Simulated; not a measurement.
# O_i in HfO₂ by r²SCAN and HSE06

An O interstitial, placed in a void with 6 neighbours (O_i) in HfO₂ (P2₁/c), in a supercell of 96 atoms, run with r²SCAN and with HSE06, both on r²SCAN geometries, the first with 2 × 2 × 2 k-points, the second with the zone centre alone. Chemical potentials are those of the pure elements in each functional. For O this is the O-rich limit, where the defect costs the least; other conditions shift all charge states alike. Each panel has its own valence edge at zero. The table lists the levels that lie inside the gap in both.

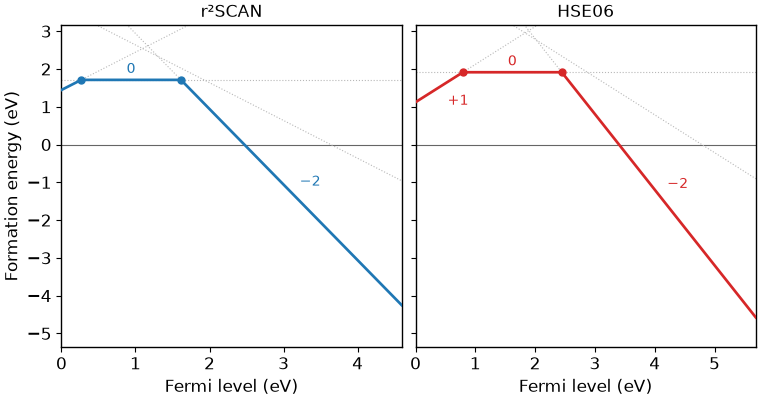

| level above the valence edge (eV) | r²SCAN | HSE06 |
| --- | --- | --- |
| ε(+1/0) | 0.27 | 0.79 |
| ε(0/−2) | 1.61 | 2.45 |
| gap | 4.60 | 5.69 |

The gap opens from 4.60 eV in r²SCAN to 5.69 eV in HSE06. Through the gap the lowest state goes +1 → 0 → −2 in both. Of the levels inside both gaps, counted from each one's valence edge, ε(0/−2) moves the most, up by 0.83 eV. Under these conditions the neutral defect costs 1.71 eV in r²SCAN and 1.91 eV in HSE06. The k-points differ too, so differences of a tenth of an eV needn't come from the functional. Charge states from +1 to −2 were run. Only this site was run; in some charge states another one may be lower. Where a line runs below zero the crystal would take up the defect until the Fermi level has moved. Dotted lines continue the other charge states.

Unless a measurement is named, the values are calculated.

Measured cost of this study's runs, whether or not they are used above, on shared hosts:

| run | level | formula | atoms | charge | k-mesh | cutoff | hardware | runs | wall time |
| --- | --- | --- | --- | --- | --- | --- | --- | --- | --- |
| cell relaxation | r2SCAN | HfO2 | 12 | 0 | 6×6×6 | 500 eV | 1 × NVIDIA GB200 with 32 threads of Arm Neoverse V2 | 1 | 6.6 s |
| relaxation of atoms | r2SCAN | HfO2; Hf32O65 | 24 to 97 | -2 to 0 | 1×1×1 to 1×2×2 | 500 eV | 1 × NVIDIA GB200 with 32 threads of Arm Neoverse V2 | 5 | 2.6 to 15 s each |
| SCF | r2SCAN | HfO2 | 12 to 96 | 0 | 1×1×1 to 6×6×6 | 500 eV | 1 × NVIDIA GB200 with 32 threads of Arm Neoverse V2 | 2 | 2 to 2.8 s each |
| relaxation of atoms | r2SCAN, spin-polarised | Hf32O65 | 97 | -2 to +1 | 1×1×1 | 500 eV | 1 × NVIDIA GB200 with 32 threads of Arm Neoverse V2 | 4 | 11 to 24 s each |
| SCF, from a saved state | r2SCAN | Hf32O65 | 97 | -2 to 0 | 2×2×2 | 500 eV | 1 × NVIDIA GB200 with 32 threads of Arm Neoverse V2 | 2 | 5.6 to 5.7 s each |
| SCF and fields at the nuclei, from a saved state | r2SCAN, spin-polarised | Hf32O65 | 97 | -2 to +1 | 2×2×2 | 500 eV | 1 × NVIDIA GB200 with 32 threads of Arm Neoverse V2 | 4 | 14 to 15 s each |
| SCF and bands | r2SCAN | HfO2 | 24 | 0 | 2×4×4 | 500 eV | 1 × NVIDIA GB200 with 32 threads of Arm Neoverse V2 | 1 | 6.3 s |
| place-levels (post-processing) | r2SCAN | Hf32O65 | 97 | 0 | – | – | 32 threads of Arm Neoverse V2 | 1 | 0.4 s |
| SCF | HSE06 | Hf32O65 | 97 | -2 to 0 | 1×1×1 | 420 eV | 1 × NVIDIA GB200 with 32 threads of Arm Neoverse V2 | 2 | 10 to 11 s each |
| SCF and fields at the nuclei | HSE06, spin-polarised | Hf32O65 | 97 | -2 to +1 | 1×1×1 | 420 eV | 1 × NVIDIA GB200 with 32 threads of Arm Neoverse V2 | 4 | 26 to 28 s each |
| SCF and bands | HSE06 | HfO2 | 12 | 0 | 2×2×2 | 420 eV | 1 × NVIDIA GB200 with 32 threads of Arm Neoverse V2 | 1 | 1.9 min |
| place-levels (post-processing) | HSE06 | Hf32O65 | 97 | 0 | – | – | 32 threads of Arm Neoverse V2 | 1 | 0.36 s |

Each time is that of one step. Some steps read the files of earlier runs, which need not all be listed here.
